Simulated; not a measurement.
# GaSb (F-43m): energy less the reference against strain, fitted and tested on a withheld row

The database entry behind the starting cell differs from later determinations by our own check (about 0.4 % long), so it need not match the best structure at ambient conditions.

System: GaSb (F-43m), 1 Ga and 1 Sb in the cell. From the study “GaSb (F-43m) under uniaxial strain along [110]”.

Method: DFT LDA, scalar-relativistic, plane waves, PAW; PAW set soft_1. Settings shared by all rows: cutoff 420 eV, 12×12×12 k-mesh, Gaussian occupations. Spin-orbit coupling is left out, which can matter for the heavy elements here. The PAW files were made for PBE; the program adapts parts of them to the functional of the run, but their partial waves stay those of PBE, an approximation that was not tested in this session. Only the zone centre was solved, so an instability at another wavevector cannot show here. The k mesh is shifted off Γ, so the gap on the mesh misses a band edge that lies there. The shift also lowers the symmetry that the program can use, which splits degenerate modes slightly; labels are left out.

Stress is positive in compression; energies are extrapolated to zero smearing, and E0 is that at rest; the edges not held and the atoms are relaxed in each cell; all runs use 12×12×12 k points and Gaussian smearing of 0.015 eV.

Results; the value marked ? is withheld:

```
strain (%)  energy less the reference (meV/atom)
        -4                                 13.10
        -3                                  7.21
        -2                                  3.13
        -1                                  0.76
         0                                  0.00
         1                                  0.75
         2                                  2.93
         3                                     ?
         4                                 11.17
```

Q: Fit the rows given and predict the energy less the reference at strain = 3 %.

**Law.** Counted from rest, the energy starts with the square of the strain, and a cubic term holds the first anharmonic part. In symbols, E = c2 x² + c3 x³, x in %, with energy less the reference in meV/atom.

**Fit.** Least squares on 7 rows gives c2 = 0.75809 and c3 = -0.01498.

```
strain (%)  computed     fit  computed − fit
        -4     13.10  13.088           0.012
        -3      7.21   7.227          -0.017
        -2      3.13   3.152          -0.022
        -1      0.76   0.773          -0.013
         1      0.75   0.743           0.007
         2      2.93   2.913           0.017
         4     11.17  11.171          -0.001
```

The cubic term is negative, so stretching costs less than compression of the same size.

**Prediction.** At strain = 3 % the law predicts 6.418 meV/atom. The computed value is 6.43 meV/atom, 0.012 above the prediction. The row lies between fitted rows, so this is an interpolation. The miss is about equal to the rms residual of the fit, 0.014.

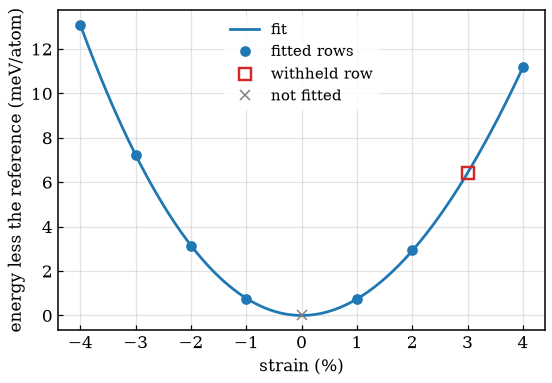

The rows, the fitted law and the withheld row.

Measured cost of this study's runs, whether or not they are used above (LDA, GaSb, 2 atoms, k-mesh 12×12×12, cutoff 420 eV), all on 4 threads of Intel Xeon Platinum 8375C at 2.90GHz (Ice Lake), shared host:

| run | runs | wall time |
| --- | --- | --- |
| cell relaxation | 10 | 10 to 42 s each |
| DFPT phonons | 9 | 28 s to 1.8 min each |

[Logs are printed without paths, hosts, clocks, repeated set-up lines and the standing remarks that a program may print on its own settings, such as how far it seeks lower states.]

[Hosts, paths, dates, database ids (printed as entryN), source tags and the programs' standing remarks are cut or masked in the printed files.]
